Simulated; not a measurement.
# CsSnBr3: what the settings do to the optical spectrum, part 2 of 2

How far do the settings move the optical read-outs of CsSnBr3?

DFT, PBE, plane-wave PAW, default files, scalar-relativistic, independent-particle optical response without local fields.

So far. Step 6 (Scissors of 1.6 eV): ε∞ goes from 7.30 to 5.03, the least direct gap goes from 0.497 to 2.10 eV, the onset goes from 0.585 to 2.10 eV and the main peak goes from 2.07 to 3.67 eV, at about the same cost.

### Step 7. Scissors of 2 eV

Input file input.yaml:

```yaml
crystal:
  lattice:
    - [5.83900561, 0.0, 0.0]
    - [0.0, 5.83900561, 0.0]
    - [0.0, 0.0, 5.83900561]
  atoms:
    - { symbol: Cs, position: [0.0, 0.0, 0.0] }
    - { symbol: Sn, position: [0.5, 0.5, 0.5] }
    - { symbol: Br, position: [0.0, 0.5, 0.5] }
    - { symbol: Br, position: [0.5, 0.5, 0.0] }
    - { symbol: Br, position: [0.5, 0.0, 0.5] }
kpoints:
  mp_grid: { grid: [4, 4, 4] }
scf:
  occupations: { method: fixed }
hamiltonian:
  xc: pbe
  pseudopotentials: { kind: paw }
output:
  optics:
    e_range: [0, 14]
    de: 0.05
    sigma: 0.1
    scissors: 2.0
    nscf_kmesh: { grid: [4, 4, 4] }
    bands: { spectra_wanted_up_to: 14 }
```

Launch:

```
dft run input.yaml --threads 4 --pin off --max-ram 8192MiB --backend cpu --events-out ev --progress --plain --runs-dir out
```

Numbers of over 12 decimals in the logs are rounded to 6 here.

Output:

```text
[...]
Crystal: 5 atoms, lattice volume = 199.075 Å³
Basis set: ecut = 420 eV, 3887 PW (Γ)
Bands: 27, of which v1, the nominal top of the filled ones, is band 22 counted from 1 (21 counted from 0)
[...]
k-points: 10 of 64
[...]
SCF 1 converged in 9 iterations: F = -20050.675788 eV  dr2 = 2.88e-12
[...]
SCF converged after 9 iterations
Free energy (F): -20050.675788 eV
[...]
Fermi energy:    4.542357 eV
[...]
(head of the table of spectra)
# eps_inf(xx yy zz) = 4.745455 4.745455 4.745455
# eps_inf_bands = all
# eps_inf_summed_bands(xx yy zz) = 4.686686 4.686686 4.686686
# eps_inf_completed(xx yy zz) = 4.745455 4.745455 4.745455
# k_sum = mesh_cells
# eps2_relative_error = 0.0041
# eps_inf_relative_error = 0.0059
# f_sum_n_eff(xx yy zz) = 32.340433 32.340433 32.340433 of n_electrons = 44.000000
# f_sum_n_eff_momentum_only(xx yy zz) = 30.247269 30.247269 30.247269
# n_bands = 66
# n_bands_set_by = photon_energy
# valid_up_to_ev = 18.963124
# evaluated_top_ev = 42.500000
# all_electron_strengths = true
# band_completion = completed
# lanczos_steps = 8
# wanted_up_to_ev = 14.000000
# change_inside_cells = 0.0007 (estimated)
```

It took 25 s on 4 threads of Intel Xeon at 2.50GHz (Skylake/Cascade Lake), shared host; peak memory 1.1 GiB; 86 s of CPU time.

This step gave:

```
electronic dielectric constant ε∞, mean over x, y and z (by symmetry where fewer were run)                                                          : 4.745
absorption onset, first axis (α over 10⁴ cm⁻¹, or the direct gap if that lies higher)                                                               : 2.497 eV
main peak of Im epsilon, first axis                                                                                                                 : 4.075 eV
photocurrent from vertical transitions in a film 500 nm thick on a perfect mirror (two passes), AM1.5G, no front reflection, all carriers collected : 6.189 mA/cm²
least direct gap on the mesh                                                                                                                        : 2.497 eV
bands summed                                                                                                                                        : 66
spectra valid up to                                                                                                                                 : 18.96 eV
program's estimate of the k-sum error in Im epsilon                                                                                                 : 0.41 %
electrons in the f-sum                                                                                                                              : 32.34
```

The Im ε has structure finer than the step of the table below, so its rows give means over 1 eV, whole bins alone (the curve runs from 0 to 14 eV). Peaks (eV: height): base run 2.0: 5.86, 4.3: 4.05, 7.2: 4.71, 9.7: 3.52, 13.6: 3.25; scissors of 2 eV 4.0: 5.86, 6.3: 4.05, 9.2: 4.71, 11.7: 3.52.

The runs together. The Im ε by photon energy; means over each step:

```csv
photon energy (eV),base run,scissors of 2 eV
1,1.90,0
2,4.70,0.0236
3,4.69,1.90
4,3.33,4.70
5,2.49,4.69
6,2.07,3.33
7,3.44,2.49
8,2.68,2.07
9,2.16,3.44
10,2.81,2.68
11,1.84,2.16
12,1.43,2.81
13,2.06,1.84
```

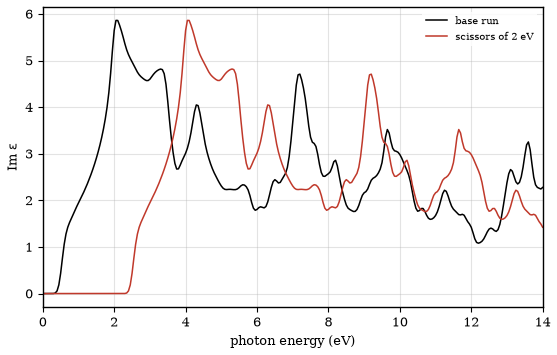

Im ε against photon energy.

ε∞ goes from 7.30 to 4.75, the least direct gap goes from 0.497 to 2.50 eV, the onset goes from 0.585 to 2.50 eV and the main peak goes from 2.07 to 4.07 eV, at about the same cost.

### Step 8. The ladder

Times are for 4 threads of Intel Xeon at 2.50GHz (Skylake/Cascade Lake), shared host. Results by setting:

```csv
no.,run,least direct gap on the mesh (eV),"absorption onset, first axis (α over 10⁴ cm⁻¹, or the direct gap if that lies higher) (eV)","electronic dielectric constant ε∞, mean over x, y and z (by symmetry where fewer were run)","main peak of Im epsilon, first axis (eV)",time,memory (GiB)
1,spectrum,0.4967,0.5849,7.297,2.075,28 s,1.1
2,scissors of 0.4 eV,0.8967,0.9248,6.415,2.475,27 s,1.1
3,scissors of 0.8 eV,1.297,1.297,5.823,2.875,29 s,1.1
4,scissors of 1.2 eV,1.697,1.697,5.381,3.275,26 s,1.2
5,scissors of 1.6 eV,2.097,2.097,5.031,3.675,26 s,1.1
6,scissors of 2 eV,2.497,2.497,4.745,4.075,25 s,1.1
```

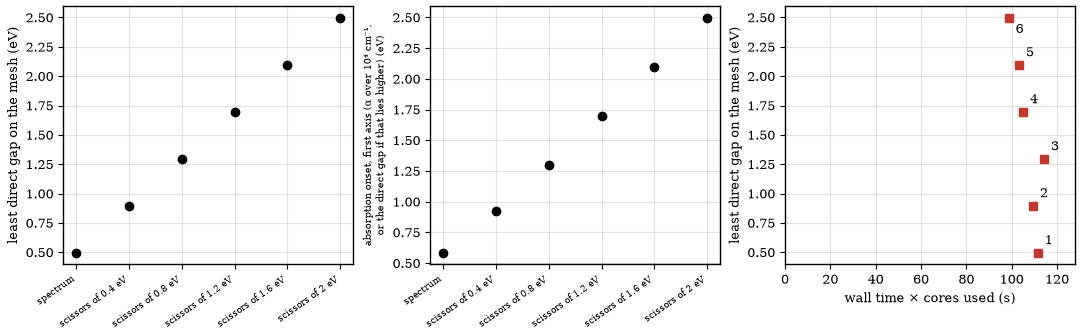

The series as plots; the last panel sets the first result against cost, with the runs numbered as in the table.

### Step 9. Results

| Property | Result |
| --- | --- |
| electronic dielectric constant ε∞, mean over x, y and z (by symmetry where fewer were run) (independent particles) | 7.30 |
| absorption onset, first axis (α over 10⁴ cm⁻¹, or the direct gap if that lies higher) | 0.585 eV |
| main peak of Im epsilon, first axis | 2.07 eV |
| photocurrent from vertical transitions in a film 500 nm thick on a perfect mirror (two passes), AM1.5G, no front reflection, all carriers collected | 62.9 mA/cm² |

In words: ε∞ moves most in “scissors of 2 eV” (-35 %), “scissors of 1.6 eV” (-31 %) and “scissors of 1.2 eV” (-26 %). The absorption coefficient passes 10⁴ cm⁻¹ at 0.58 eV, in the infrared, so it absorbs across the visible. Across the runs of step 8 the least direct gap on the mesh runs from 0.497 eV (spectrum) to 2.50 eV (scissors of 2 eV). Excitons and phonon-assisted transitions are missing, and so are local fields; PBE gaps are as a rule too small, which pulls the onset down and ε∞ up. In the base run ε includes the program's bounded estimate of what the bands above those summed add. Spin-orbit coupling is left out although heavy atoms are present.

[Logs are printed without paths, hosts, clocks, repeated set-up lines and the standing remarks that a program may print on its own settings, such as how far it seeks lower states.]

[Hosts, paths, dates, database ids (printed as entryN), source tags and the programs' standing remarks are cut or masked in the printed files.]
